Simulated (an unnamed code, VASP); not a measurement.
# Cross-check of BiTeBr between VASP and the unnamed code

One calculation is typed for both programs; each brings its own data sets and cutoff. How far apart do they land?

Calculated with the unnamed code; plane waves, with VASP 6.6.1 beside it; zone-centre phonons at LDA.

In doubt: the program warns that the response may not be converged on this k-mesh, which bears on the force constants and all frequencies.

### Step 1. The starting structure

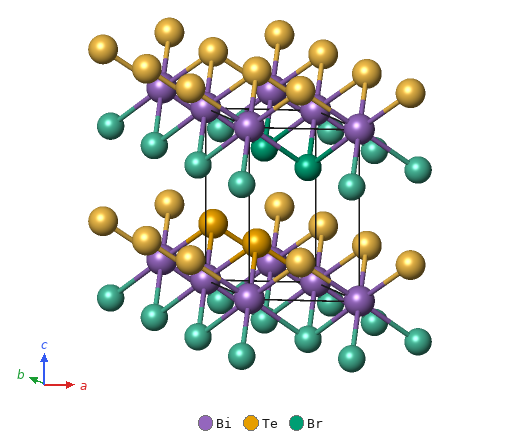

The cell as given, slightly off an axis (bismuth purple, tellurium orange, bromine teal). 1×2×1 cells are drawn. Some periodic images of atoms are drawn too.

### Step 2. The unnamed code: zone-centre phonons, LDA

The unnamed code runs on its default PAW (the set named soft_2) files.

Second derivatives magnify differences that forces hide, and they need a tight electronic threshold.

Input file input.yaml:

```yaml
crystal:
  lattice:
    - [4.3096251506, 0.0, 0.0]
    - [-2.1548125753, 3.7322448612, 0.0]
    - [0.0, 0.0, 6.80777322]
  atoms:
    - { symbol: Bi, position: [0.0, 0.0, 0.0044183762] }
    - { symbol: Te, position: [0.3333333333, 0.6666666667, 0.2563630807] }
    - { symbol: Br, position: [0.6666666667, 0.3333333333, 0.7392185431] }
hamiltonian:
  xc: lda
  pseudopotentials: { kind: paw }
kpoints:
  mp_grid: { grid: [6, 6, 4] }
scf:
  occupations: { method: fixed }
phonons:
  method: dfpt
  qpoints: [[0, 0, 0]]
  dielectric: true
  rigid_motions: translations
```

Run with:

```sh
> dft run input.yaml --threads 4 --pin off --max-ram 9216MiB --backend cpu --events-out ev --progress --plain --runs-dir out
```

Numbers of over 12 decimals in the logs are rounded to 6 here.

The program printed:

```text
Engine: dft, aarch64-unknown-linux-gnu
Pseudopotentials: kind: paw
Pseudopotential: Bi, paw, valence charge 15, recommended cutoff 420 eV (normal), Bi.paw
Pseudopotential: Te, paw, valence charge 16, recommended cutoff 420 eV (normal), Te.paw
Pseudopotential: Br, paw, valence charge 7, recommended cutoff 420 eV (normal), Br.paw
Functional definition: SPW92
  exchange = slater_x
  correlation = pw_c
Crystal: 3 atoms, lattice volume = 109.500 Å³
Basis set: ecut = 420 eV, 2153 PW (Γ), exchange–correlation on 60×60×96 points (8 copies of the dense FFT grid, shifted against one another)
Bands: 23, of which v1, the nominal top of the filled ones, is band 19 counted from 1 (18 counted from 0)
Symmetry: 6 space group operations
k-points: 47 of 144 (irreducible under 2 space group operations, time reversal used)
Non-local potential: Bi, projectors of the file, l = 0: 2, l = 1: 2, l = 2: 2, l = 3: 2
Non-local potential: Te, projectors of the file, l = 0: 2, l = 1: 2, l = 2: 2, l = 3: 2
Non-local potential: Br, projectors of the file, l = 0: 2, l = 1: 2, l = 2: 2
PAW form: soft (Blöchl's): semilocal exchange-correlation on the pseudo side does not see the compensation charge
PAW frozen core: Bi, regenerated for the run's functional, and the local potential with it (the file was generated under x = pbe(κ = 0.804, μ = 0.219515), c = pbe(β = 0.066725))
PAW frozen core: Te, regenerated for the run's functional, and the local potential with it (the file was generated under x = pbe(κ = 0.804, μ = 0.219515), c = pbe(β = 0.066725))
PAW frozen core: Br, regenerated for the run's functional, and the local potential with it (the file was generated under x = pbe(κ = 0.804, μ = 0.219515), c = pbe(β = 0.066725))
PAW one-centre angular grid: Bi, 590 points (default); XC on 64 Gauss nodes
PAW one-centre angular grid: Te, 590 points (default); XC on 64 Gauss nodes
PAW one-centre angular grid: Br, 110 points (default); XC on 64 Gauss nodes
Initial density: superposition of atomic densities (neutral atoms: chi_scale 0, normalization atom), corrected by the library's trained network
Initial wavefunctions: pseudopotential atomic-orbital guess
Functional: x = slater, c = lda
SCF iter   1: F=—  HF=-21608.203666 eV  |F-HF|=—  |Δ(HF+E_count)|=         —  Δρ=3.88e-3  dr2=1.53e-2  ethr=1.77e-3  ⟨swp⟩=5.0  Hψ=4454  notcnv=0  defer=68
preconditioner: auto → Resta (q_TF=auto, 2.287 Å⁻¹)  ε∞=3.9  [insulator: Δε(μ)=1.148 eV  Ē_g=8.803 eV  n_scr=22 (ndim 8)  ℏωp=15.1 eV  f_vac=0.083  ε∞_Penn≈3.9]
SCF iter   2: F=—  HF=-21608.198997 eV  |F-HF|=—  |Δ(HF+E_count)|=   4.67e-3  Δρ=2.02e-3  dr2=2.53e-3  ethr=4.02e-5  ⟨swp⟩=3.3  Hψ=2045  notcnv=0  defer=92
SCF iter   3: F=—  HF=-21608.198609 eV  |F-HF|=—  |Δ(HF+E_count)|=   3.87e-4  Δρ=6.72e-4  dr2=4.34e-4  ethr=6.65e-6  ⟨swp⟩=2.6  Hψ=1797  notcnv=0  defer=91
SCF iter   4: F=—  HF=-21608.198575 eV  |F-HF|=—  |Δ(HF+E_count)|=   3.42e-5  Δρ=1.16e-4  dr2=2.58e-5  ethr=1.14e-6  ⟨swp⟩=1.1  Hψ=1139  notcnv=0  defer=90
SCF iter   5: F=—  HF=-21608.198581 eV  |F-HF|=—  |Δ(HF+E_count)|=   5.99e-6  Δρ=2.76e-5  dr2=1.47e-6  ethr=6.79e-8  ⟨swp⟩=2.0  Hψ=1452  notcnv=0  defer=40
SCF iter   6: F=—  HF=-21608.198582 eV  |F-HF|=—  |Δ(HF+E_count)|=   1.17e-6  Δρ=9.31e-6  dr2=2.69e-7  ethr=3.86e-9  ⟨swp⟩=2.3  Hψ=1774  notcnv=0  defer=12
SCF iter   7: F=—  HF=-21608.198582 eV  |F-HF|=—  |Δ(HF+E_count)|=   5.52e-8  Δρ=3.64e-6  dr2=2.28e-8  ethr=7.09e-10  ⟨swp⟩=2.1  Hψ=1895  notcnv=0  defer=12
SCF iter   8: F=—  HF=-21608.198582 eV  |F-HF|=—  |Δ(HF+E_count)|=   3.12e-9  Δρ=9.42e-7  dr2=1.70e-9  ethr=5.99e-11  ⟨swp⟩=2.0  Hψ=1958  notcnv=0  defer=12
SCF iter   9: F=—  HF=-21608.198582 eV  |F-HF|=—  |Δ(HF+E_count)|=  7.20e-10  Δρ=2.58e-7  dr2=1.25e-10  ethr=4.47e-12  ⟨swp⟩=2.1  Hψ=1434  notcnv=0  defer=12
SCF iter  10: F=-21608.198582 eV  HF=-21608.198582 eV  |F-HF|=3.64e-12  |Δ(HF+E_count)|=  3.27e-11  Δρ=8.84e-8  dr2=1.01e-11  ethr=1.00e-12  ⟨swp⟩=10.1  Hψ=7486  notcnv=0
SCF 1 converged in 10 iterations: F = -21608.198582 eV  dr2 = 1.01e-11
  greatest PAW one-centre occupation: 0.999 electrons in one spin orbital (limit 2), on the Te atom at site 1 (counted from 0), in its partial waves of l = 2
DFPT response loops at Γ: preconditioner auto → Resta (q_TF=auto, 2.287 Å⁻¹)  ε∞=7.2 (no band partly filled); β = 1.00, the filter's whole step (`scf.mixing.beta` (0.50) is not read by the response loops at its default; to damp them type it under 1.00, their step now; it binds the ground state too); Broyden in place of MSR1
── the response to a field inside a basis, on 10×10×6 k-points: an SCF that follows is theirs, and a resumed run solves both again ──
Bands: 20, of which v1, the nominal top of the filled ones, is band 19 counted from 1 (18 counted from 0)
k-points: 165 of 600 (irreducible under 2 space group operations, time reversal used)
Initial density: handed on by an earlier stage of this run
Initial wavefunctions: pseudopotential atomic-orbital guess (no wavefunctions were taken with the density)
Eigensolver: Dense (165 Hₖ)
SCF iter   1: F=—  HF=-21608.198056 eV  |F-HF|=—  |Δ(HF+E_count)|=         —  Δρ=1.47e-4  dr2=3.09e-5  ethr=1.00e-1
preconditioner: auto → Resta (q_TF=auto, 2.287 Å⁻¹)  ε∞=5.0  [insulator: Δε(μ)=1.320 eV  Ē_g=7.538 eV  n_scr=22 (ndim 8)  ℏωp=15.1 eV  f_vac=0.074  ε∞_Penn≈5.0]
SCF iter   2: F=—  HF=-21608.198049 eV  |F-HF|=—  |Δ(HF+E_count)|=   6.17e-6  Δρ=7.32e-5  dr2=5.07e-6  ethr=8.14e-8
SCF iter   3: F=—  HF=-21608.198048 eV  |F-HF|=—  |Δ(HF+E_count)|=   9.24e-7  Δρ=2.09e-5  dr2=6.66e-7  ethr=1.33e-8
SCF iter   4: F=-21608.198048 eV  HF=-21608.198048 eV  |F-HF|=4.05e-9  |Δ(HF+E_count)|=   5.81e-8  Δρ=4.78e-6  dr2=3.95e-8  ethr=1.75e-9
SCF 1 converged in 4 iterations: F = -21608.198048 eV  dr2 = 3.95e-8
DFPT response loops at Γ: preconditioner auto → Resta (q_TF=auto, 2.287 Å⁻¹)  ε∞=6.7 (no band partly filled); β = 1.00, the filter's whole step (`scf.mixing.beta` (0.50) is not read by the response loops at its default; to damp them type it under 1.00, their step now; it binds the ground state too); Broyden in place of MSR1
WARN: field response: ε∞ stands inside a basis, on 10×10×6 points; the force constants stand on the 6×6×4 k-mesh, whose period is 8.94 times the interband length at k = (0.0000, 0.0000, -0.5000), direct gap 1.171 eV, under 14: take them and everything formed from them as unconverged, and compare with a denser kpoints.mp_grid
SCF converged after 10 iterations
Free energy (F): -21608.198582 eV
Harris-Foulkes:  -21608.198582 eV  (|F-HF|=3.64e-12)
Internal energy: -21608.198582 eV  (E = F + TS)
E sigma→0 (E₀):  -21608.198582 eV
Fermi energy:    5.222935 eV
--- Per-component energies (eV) ---
  E_band       = -472.910246
  E_kinetic    = 616.483958
  E_local      = -3849.922414  (includes V_loc(G=0)·N_el)
  E_nonlocal   = 332.333693
  E_hartree    = 1732.787427
  E_xc         = -535.277279
  E_vxc        = -353.845000  (∫ρ·V_xc dr)
  E_paw        = -17023.137743  (= ΣΔE_a)
  E_vpaw       = -683.534577  (= ΣTr[D̂ρ^β])
  E_aug_tail   = -0.000718  (compensation charges beyond the density's cutoff)
  E_ewald      = -2882.345795
  E_core_change = 0.880288  (= ΣΔE_core)
  E_smearing   = -0.000000  (= −TS)
  E_closure    = 0.000000  (closes the sum)
  Σ components = -21608.198582   (vs F -21608.198582, Δ=0.00e0)
--- Band table (eV; the first three rows and the last of 47) ---
  k-point 0: bands = [... 15 lower, 3.4608, 4.5949, 4.7542, 4.7542, 6.7751, 7.7104, 7.7104, 11.4004]
  k-point 1: bands = [... 15 lower, 3.4524, 4.7934, 4.7934, 4.9187, 6.6038, 7.6252, 7.6252, 11.5783]
  k-point 2: bands = [... 15 lower, 3.4444, 4.8336, 4.8336, 5.2229, 6.3942, 7.5408, 7.5408, 11.5377]
  k-point 46: bands = [... 15 lower, 2.4469, 3.6786, 4.1966, 4.7886, 7.8652, 8.6505, 8.7970, 10.8132]
--- Phonons (Γ-DFPT): 6 representative perturbations + reference, on 47 of 144 k-points (Σ response iterations 18) ---
  k mesh reduced under 2 symmetry operations, with k and −k counted as one. Each operation leaves every solved perturbation unchanged. A smaller set is not considered because the run solves the response to a homogeneous field
  ASR residual: 1.033e-4 → 0.000e0 eV/Å²; symmetrization residual: 3.173e-5 eV/Å²
  ASR residual per site (eV/Å²): 3.67e-5 1.03e-4 8.71e-5
  Γ frequencies (cm⁻¹): 0.00 0.00 0.00 72.35 72.35 108.03 111.65 111.65 153.52
  ε∞ (high-frequency dielectric tensor):
       11.540362    -0.000000     0.000000
        0.000000    11.540362     0.000000
        0.000000     0.000000     5.754685
  ε⁰ (static dielectric tensor: ions relaxed, cell fixed):
       32.388462     0.000000     0.000000
        0.000000    32.388462     0.000000
        0.000000     0.000000     6.783330
  ε⁰ − ε∞ (ionic part):
       20.848099     0.000000     0.000000
        0.000000    20.848099    -0.000000
        0.000000    -0.000000     1.028645
  softest optical mode at Γ: 72.35 cm⁻¹; the repairs (sum rule, projections) moved no ω² at Γ by more than (1.13 cm⁻¹)²
  Born effective charges Z* (e; rows j = field, columns β = displacement):
    site 0:
         5.05874   -0.00000    0.00000
        -0.00000    5.05874    0.00000
         0.00000    0.00000    1.34723
    site 1:
        -2.14783    0.00000   -0.00000
        -0.00000   -2.14783   -0.00000
        -0.00000   -0.00000    0.00204
    site 2:
        -2.91091   -0.00000   -0.00000
         0.00000   -2.91091   -0.00000
        -0.00000   -0.00000   -1.34928
  Z* charge neutrality: 3.213e-3 e pre-enforcement
  solved inside a basis spanned on kpoints, on 10×10×6 k-points, its susceptibility summed on 14×14×8: ε∞ is read to err by 3.8e-2, Z* by 2.6e-2 e (field_mesh: kpoints solves on kpoints); Z* is corrected for what the basis lacks
  optical modes at Γ without the LO–TO term, one row a degenerate level:
      ω (cm⁻¹)  modes    IR ((D/Å)²/amu)
         72.35      2            10.4778
        108.03      1             0.5087
        111.65      2             1.7337
        153.52      1             0.2173
  optical modes at Γ + LO–TO along q̂ = [1.0000, 0.0000, 0.0000]:
      ω (cm⁻¹)  modes    IR ((D/Å)²/amu)
         72.35      1             5.2389
        102.00      1             0.8770
[...]
optical modes at Γ + LO–TO along q̂ = [0.0000, 1.0000, 0.0000]:
      ω (cm⁻¹)  modes    IR ((D/Å)²/amu)
[...]
108.03      1             0.5087
        111.65      1             0.8669
        132.67      1             5.2288
        153.52      1             0.2173
  optical modes at Γ + LO–TO along q̂ = [0.0000, 0.0000, 1.0000]:
      ω (cm⁻¹)  modes    IR ((D/Å)²/amu)
         72.35      2            10.4778
        111.65      2             1.7337
        115.23      1             0.4385
        156.26      1             0.2875
--- Phonons (arbitrary-q DFPT): 1 explicit q-point ---
  q = [0, 0, 0] (of the zone-centre solve; hermiticity 7.28e-6, symmetrization 2.23e-6): -0.00 0.00 0.00 72.35 72.35 108.03 111.65 111.65 153.52
  sum rule: each row above includes the acoustic sum rule's correction from the zone centre's row sums; it moved no ω² by more than (0.54 cm⁻¹)²
```

Wall time 2.1 min (4 threads of Arm Neoverse N1, shared host); peak memory 1.3 GiB.

(Part 1 of 3 ends here.)

[Lines on the potential files, build, host, timing and source positions are cut from VASP's logs without a mark.]

[Logs are printed without paths, hosts, clocks, repeated set-up lines and the standing remarks that a program may print on its own settings, such as how far it seeks lower states.]

[Hosts, paths, dates, database ids (printed as entryN), source tags and the programs' standing remarks are cut or masked in the printed files.]
